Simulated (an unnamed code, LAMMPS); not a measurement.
**What do other settings change for glassy 68TiO2-32SiO2 (mol %) (84 atoms)?**

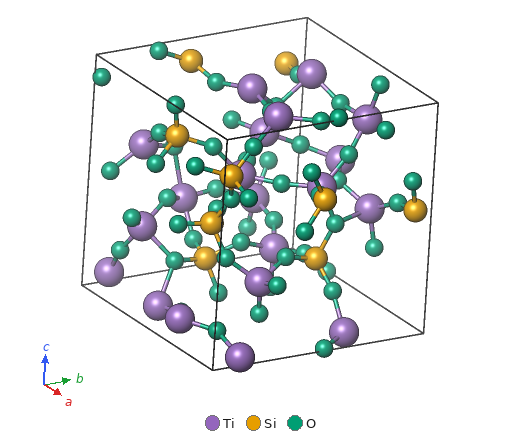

The cell (titanium purple, silicon orange, oxygen teal). Bonds to atoms that aren't drawn are left out. Some periodic images of atoms are drawn too.

Density of this cell: 2.97 g/cm³. The cell holds 84 atoms: 19 Ti, 9 Si and 56 O. Its edges and angles: a = 10.481 Å, b = 10.481 Å, c = 10.481 Å, α = 90.0°, β = 90.0°, γ = 90.0°. 84 atoms (19 Ti, 9 Si, 56 O) placed at random at 3.07 g/cm³, melted at 4000 K for 10 ps at fixed volume with the Morse and Coulomb pair potential with partial charges (Pedone, Malavasi, Menziani, Cormack and Segre, J. Phys. Chem. B 110, 11780 (2006)). Quenched from 4000 K to 300 K at 10 K/ps and fixed volume, held 10 ps at zero pressure.

Geometry: as built.

Reference run: Kohn-Sham DFT, PBE, PAW (set soft_2), plane waves (unnamed code), cutoff 420 eV, Γ point, gaussian smearing of 0.025 eV.

| Quantity | Value |
| --- | --- |
| r.m.s. force component | 1.13 eV/Å |
| pressure | 8.035 GPa |
| gap (highest filled to lowest empty level) | 2.197 eV |
| SCF cycles | 12 |
| time | 11 s on 4 threads of Intel Xeon Platinum 8488C (Sapphire Rapids), shared host |

Q: Estimate how much each variant changes the results, and its time and memory.
- functional HSE06
- functional r2SCAN (500 eV)
- functional LDA
- functional PBE0
- functional PBEsol
- functional B3LYP

Each row is set against the plane-wave reference (Kohn-Sham DFT, PBE, PAW (set soft_2), plane waves; r.m.s. force component 1.13 eV/Å). Times are for 4 threads of Intel Xeon Platinum 8488C (Sapphire Rapids), shared host. The reference's time includes grids, which some other runs skip.

```tsv
run	Δ force, r.m.s. (meV/Å)	share of r.m.s. force (%)	Δ pressure (GPa)	Δ gap (eV)	cycles	time	host memory (GiB)
reference	-	-	-	-	12	11 s	1.6
functional HSE06	145	12.8	-5.25	1.49	25	3.6 min	3.9
functional r2SCAN (500 eV)	103	9.11	-3.98	0.309	12	30 s	3.3
functional LDA	154	13.7	-8.24	-0.0441	13	11 s	1.5
functional PBE0	146	13.0	-5.34	2.26	25	3.7 min	3.9
functional PBEsol	80.5	7.12	-3.90	-0.0051	13	12 s	1.6
functional B3LYP	122	10.8	-2.45	1.75	24	3.1 min	3.9
```

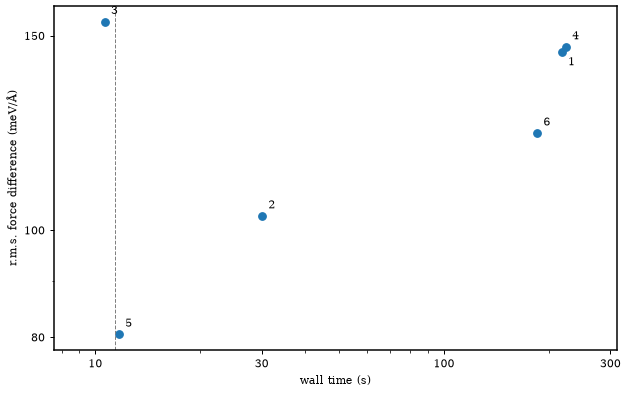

Force difference from the reference against wall time; the dashed line marks the reference's time. Points: 1 functional HSE06; 2 functional r2SCAN (500 eV); 3 functional LDA; 4 functional PBE0; 5 functional PBEsol; 6 functional B3LYP.

Among the changes of functional, dispersion, potentials or spin set against this reference, functional LDA moves the forces most, by 154 meV/Å r.m.s. (14 %). The gap changes by +1.49 eV with HSE06. 

[Logs are printed without paths, hosts, clocks, repeated set-up lines and the standing remarks that a program may print on its own settings, such as how far it seeks lower states.]

[Hosts, paths, dates, database ids (printed as entryN), source tags and the programs' standing remarks are cut or masked in the printed files.]
